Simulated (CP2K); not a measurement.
**A series of single points on CaPb**

System: CaPb (P4/mmm, 2 atoms in the cell).
Method: Kohn-Sham DFT of a periodic cell, PBE, GTH-PBE with UZH-TZVP basis, no spin polarisation (CP2K 2026.2).

The 6 runs differ only in the geometry, by an even scaling of the cell at fixed fractional positions. The structure derives from a Materials Project entry.

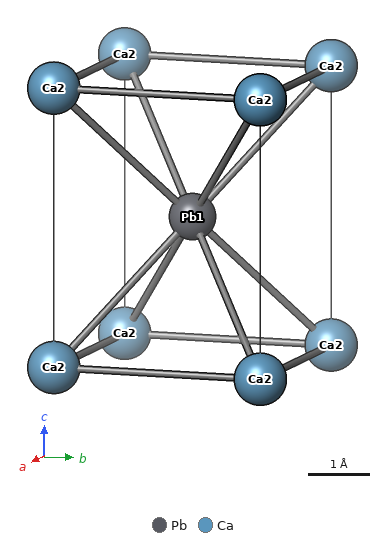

Figure 1. The structure of run 4 (ball-and-stick view of the cell of the calculation, seen slightly off an axis; atoms are numbered from 1 in the order of the input).

## Input of run 4
```
&GLOBAL
  PROJECT capb_eos
  RUN_TYPE ENERGY_FORCE
  PRINT_LEVEL LOW
&END GLOBAL
&FORCE_EVAL
  METHOD QS
  STRESS_TENSOR ANALYTICAL
  &DFT
    BASIS_SET_FILE_NAME BASIS_MOLOPT_UZH
    POTENTIAL_FILE_NAME POTENTIAL_UZH
    WFN_RESTART_FILE_NAME previous-RESTART.kp
    &MGRID
      CUTOFF 450
      REL_CUTOFF 60
      NGRIDS 4
    &END MGRID
    &QS
      METHOD GPW
      EPS_DEFAULT 1.0E-10
    &END QS
    &KPOINTS
      SCHEME MONKHORST-PACK 8 8 6
      GAMMA_CENTERED T
      SYMMETRY T
      SYMMETRY_BACKEND SPGLIB
    &END KPOINTS
    &SCF
      SCF_GUESS RESTART
      EPS_SCF 1.0E-6
      MAX_SCF 100
      ADDED_MOS 10
      CHOLESKY OFF
      EPS_EIGVAL 1.0E-7
      &DIAGONALIZATION ON
        ALGORITHM STANDARD
      &END DIAGONALIZATION
      &MIXING ON
        METHOD BROYDEN_MIXING
        ALPHA 0.4
        BETA 1.5
        NBUFFER 8
      &END MIXING
      &SMEAR ON
        METHOD FERMI_DIRAC
        ELECTRONIC_TEMPERATURE [K] 580.226
      &END SMEAR
    &END SCF
    &XC
      &XC_FUNCTIONAL PBE
      &END XC_FUNCTIONAL
    &END XC
    &PRINT
      &KPOINTS ON
      &END KPOINTS
      &MULLIKEN ON
      &END MULLIKEN
      &MO ON
        ENERGIES T
        OCCUPATION_NUMBERS T
        &EACH
          QS_SCF 0
        &END EACH
        ADD_LAST NUMERIC
      &END MO
    &END PRINT
  &END DFT
  &SUBSYS
    &CELL
      A 3.5902563864 0.0000000000 0.0000000000
      B 0.0000000000 3.5902563864 0.0000000000
      C 0.0000000000 0.0000000000 4.6581585572
      PERIODIC XYZ
    &END CELL
    &COORD
      SCALED
      Pb  0.5000000000 0.5000000000 0.5000000000
      Ca  0.0000000000 0.0000000000 0.0000000000
    &END COORD
    &KIND Pb
      BASIS_SET TZVP-MOLOPT-PBE-GTH-q4
      POTENTIAL GTH-PBE-q4
    &END KIND
    &KIND Ca
      BASIS_SET TZVP-MOLOPT-PBE-GTH-q10
      POTENTIAL GTH-PBE-q10
    &END KIND
    &PRINT
      &ATOMIC_COORDINATES ON
      &END ATOMIC_COORDINATES
      &CELL ON
      &END CELL
      &SYMMETRY ON
      &END SYMMETRY
    &END PRINT
  &END SUBSYS
  &PRINT
    &FORCES ON
    &END FORCES
    &STRESS_TENSOR ON
    &END STRESS_TENSOR
  &END PRINT
&END FORCE_EVAL
```

Command:
```bash
OMP_NUM_THREADS=1 cp2k.psmp -i capb_eos.inp -o capb_eos.out
```

Run 2 differs from it as follows:
```diff
-      A 3.5902563864 0.0000000000 0.0000000000
-      B 0.0000000000 3.5902563864 0.0000000000
-      C 0.0000000000 0.0000000000 4.6581585572
+      A 3.5184319074 0.0000000000 0.0000000000
+      B 0.0000000000 3.5184319074 0.0000000000
+      C 0.0000000000 0.0000000000 4.5649702789
```

## Results, with one run withheld

| run | volume per atom (Å³) | free energy per atom, from the lowest run given (meV) | pressure (GPa) |
| --- | --- | --- | --- |
| 1 | 27.667 | 38.71 | 4.51 |
| 2 | 28.256 | ? | ? |
| 3 | 28.844 | 13.36 | 2.46 |
| 4 | 30.022 | 1.60 | 0.80 |
| 5 | 30.610 | 0.00 | 0.09 |
| 6 | 31.199 | 0.89 | −0.56 |

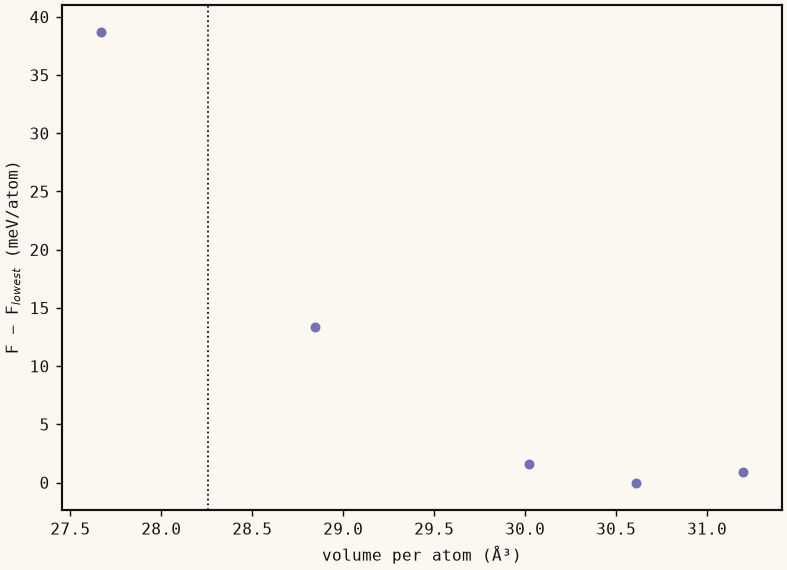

Figure 2. Free energy per atom of the runs given; the dotted line marks run 2.

Estimate the energy of run 2 from the others.

A cubic polynomial in V^(−2/3) (the Birch–Murnaghan form), fitted to the 5 runs given, misses them by under 0.01 meV per atom. With x = V^(−2/3) − 0.10445 Å⁻², it reads F = 4.2227 + 3507.8 x + 7.2854e+05 x² + 1.2661e+06 x³ (meV per atom). At run 2 it gives 24.14 meV per atom, and the run itself gives 24.16. The slope of the fit gives a pressure −dF/dV of 3.43 GPa there, and the run prints 3.43 GPa. The fit has its minimum at 30.685 Å³ per atom, where V d²F/dV² gives 34.8 GPa. Cell shape and fractional positions are held, so this is the stiffness under even scaling; the relaxed bulk modulus wasn't computed.

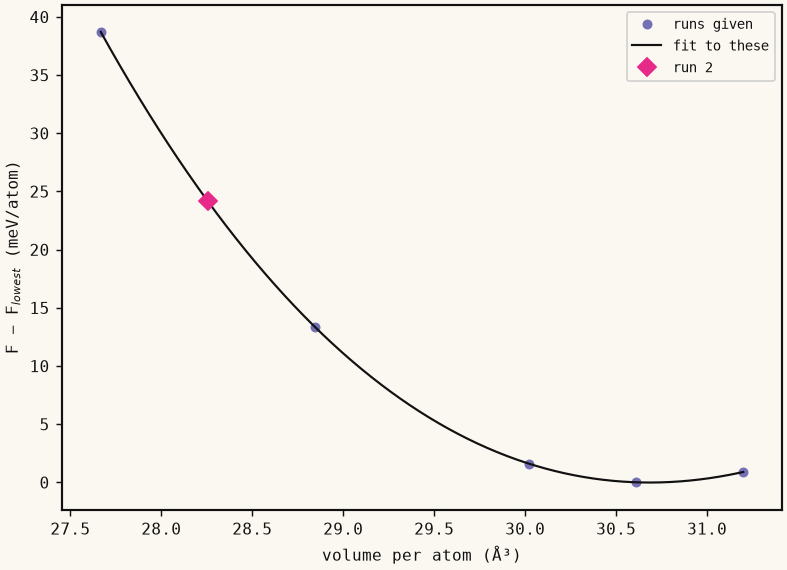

Figure 3. The fit and the withheld run.

## Some lines of the output (run 2)
```
[...]
 CELL| Volume [angstrom^3]:                                            56.511425
 CELL_REF| Volume [angstrom^3]:                                        56.511425
                        Smear method:                                FERMI_DIRAC
  Step     Update method      Time    Convergence         Total energy    Change
  Fermi energy:                                                 0.22756075249847
  Total energy:                                               -40.31188108426074
  Total energy (extrapolated to T->0):                        -40.31177175074045
 MO| E(Fermi):            0.227561 a.u.          6.192243 eV
 MO| Band gap:            0.022397 a.u.          0.609449 eV
 MO| Band gap:            0.077998 a.u.          2.122440 eV
 MO| Band gap:            0.090714 a.u.          2.468459 eV
 MO| Band gap:            0.122982 a.u.          3.346499 eV
 MO| Band gap:            0.120915 a.u.          3.290264 eV
 MO| Band gap:            0.117332 a.u.          3.192766 eV
```

Notes: Spin–orbit coupling is left out, which matters for Pb.

Run times: 6 timed runs behind this (PBE single point; inputs of 2 atoms) took 10 to 11 s of wall time each (median 11 s), on one thread of AMD EPYC 9R45 (Zen 5). The hosts were shared with other jobs.
